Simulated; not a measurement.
# EuO: the Hubbard U worked by hand

What arithmetic lies between the response of the shell of EuO and its U?

Main program and level: unnamed code; PBE, U by linear response; plane waves, U on orthogonalised atomic orbitals unless named otherwise, collinear spin, no spin–orbit coupling.

## Step 1: The starting structure

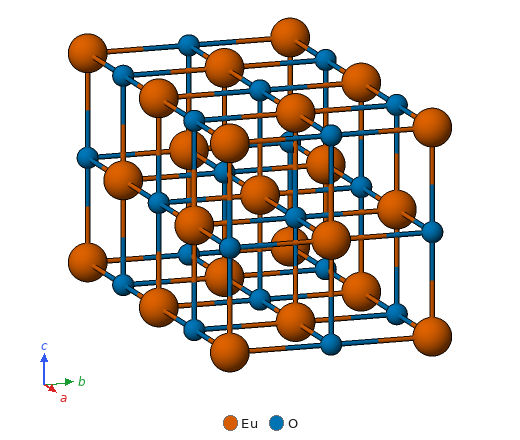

Start, viewed slightly off an axis; europium orange, oxygen blue. 2×1×1 cells are drawn. This picture shows the conventional cell, with its axes. Some periodic images of atoms are drawn too.

Coordinates:

```cif
data_structure
_symmetry_space_group_name_H-M 'Fm-3m'
_symmetry_Int_Tables_number 225
_cell_length_a 5.1439
_cell_length_b 5.1439
_cell_length_c 5.1439
_cell_angle_alpha 90.000
_cell_angle_beta 90.000
_cell_angle_gamma 90.000
_cell_volume 136.11
loop_
_atom_site_label
_atom_site_type_symbol
_atom_site_symmetry_multiplicity
_atom_site_Wyckoff_symbol
_atom_site_fract_x
_atom_site_fract_y
_atom_site_fract_z
_atom_site_occupancy
Eu1 Eu 4 a 0.00000 0.00000 0.00000 1
O1 O 4 b 0.50000 0.00000 0.00000 1
```

## Step 2: The response run

input.yaml reads:

```yaml
crystal:
  lattice:
    - [0.0, 2.57195, 2.57195]
    - [2.57195, 0.0, 2.57195]
    - [2.57195, 2.57195, 0.0]
  atoms:
    - { symbol: Eu, position: [0.0, 0.0, 0.0], spin: 7.4 }
    - { symbol: O, position: [0.5, 0.5, 0.5] }
magnetization:
  spin_polarized: true
kpoints:
  mp_grid: { grid: [6, 6, 6] }
hamiltonian:
  xc: pbe
  hubbard:
    sites: [{ species: Eu, l: f, u_eff: linear-response }]
    projectors: ortho-atomic
    lr: { qmesh: [2, 2, 2] }
scf:
  occupations: { method: fermi_dirac, width: 0.05 }
output:
  eigenvalues: true
```

Launch:

```sh
dft run input.yaml --threads 4 --pin off --max-ram 8192MiB --backend cpu --events-out ev --progress --plain --runs-dir out
```

Numbers of over 12 decimals in the logs are rounded to 6 here.

What it wrote:

```text
Engine: dft, aarch64-unknown-linux-gnu
Pseudopotentials: kind: paw
Pseudopotential: Eu, paw, valence charge 17, recommended cutoff 420 eV (normal), Eu.paw
Pseudopotential: O, paw, valence charge 6, recommended cutoff 420 eV (normal), O.paw
Functional definition: PBE
  parameter kappa = 0.804
  parameter beta = 0.066725
  exchange = pbe_x(kappa = kappa, mu = beta*pi^2/3)
[...]
k-point 1 ↑: bands = [... 8 lower, 10.7768, 11.1076, 11.1076, 11.1916, 11.7613, 11.8886, 11.8886, 15.2395, ... 4 higher]
  k-point 2 ↑: bands = [... 8 lower, 10.8679, 10.9741, 10.9741, 11.1964, 11.2895, 11.3416, 11.3416, 16.2753, ... 4 higher]
  k-point 15 ↓: bands = [... 8 lower, 15.2690, 18.3786, 19.3725, 22.1772, 22.4972, 23.1495, 23.2465, 23.4375, ... 4 higher]
Occupation matrices written to <dir>
[key lines of the parts left out:]
SCF converged after 11 iterations
Magnetization: 7.0000 μB (15.0000 up, 8.0000 down)
Free energy (F): -9336.446574 eV
Fermi energy:    12.648384 eV
```

Elapsed: 12 s, on 4 threads of Arm Neoverse N1, shared host; peak memory 0.41 GiB; 42 s of CPU time.

The cell holds one Eu shell, so at each wavevector the bare response χ₀ and the screened one χ are single numbers (electrons per eV of shift):

| q (fractions) | weight | χ₀ | χ |
| --- | --- | --- | --- |
| 0 0 0 | 0.125 | -0.1766 | -0.08833 |
| 0 0 -0.5 | 0.5 | -0.8157 | -0.1096 |
| 0 -0.5 -0.5 | 0.375 | -0.8747 | -0.1057 |

## Step 3: U from the wavevectors

In the supercell that the mesh stands for, the matrices χ₀ and χ are diagonal in q. The on-site element of χ₀⁻¹ − χ⁻¹ is then the weighted mean of 1/χ₀(q) − 1/χ(q):

| q | 1/χ₀ | 1/χ | difference (eV) | × weight |
| --- | --- | --- | --- | --- |
| 0 0 0 | -5.663 | -11.321 | 5.659 | 0.707 |
| 0 0 -0.5 | -1.226 | -9.124 | 7.898 | 3.949 |
| 0 -0.5 -0.5 | -1.143 | -9.461 | 8.317 | 3.119 |

The sum is U = 7.78 eV.

## Step 4: What came out

```
U by hand                          : 7.78 eV
the program's plain matrix element : 7.77 eV
the U that it reports              : 8.08 eV
```

The hand sum gives 7.78 eV against the program's plain element of 7.77 eV; it reports 8.08 eV, after a correction for the finite mesh. The point q = 0 alone, where all images are shifted together, would give 5.66 eV. Inverting the averaged responses instead, 1/⟨χ₀⟩ − 1/⟨χ⟩ = 8.16 eV, leaves out how a shift on one site moves its neighbours. U belongs to the state on which the response was measured and to the projectors (ortho-atomic); the state printed in the log is the closing SCF at the computed U.

1 further run of the session is left out of this account and of its counts and ranges: runs hit by known faults of a program or its files, repeats, responses too ill-conditioned to give a U, cells squeezed past sense, harmless faults, or fits whose shells could not be counted again from the structure.

[Logs and program files are shortened in this print: banners, set-up blocks, solver, clock and traceback lines can be left out without a mark of their own.]

[Logs are printed without paths, hosts, clocks, repeated set-up lines and the standing remarks that a program may print on its own settings, such as how far it seeks lower states.]

[Hosts, paths, dates, database ids (printed as entryN), source tags and the programs' standing remarks are cut or masked in the printed files.]

[Where a cell is said to come from a database of computed structures, the database is the Materials Project.]
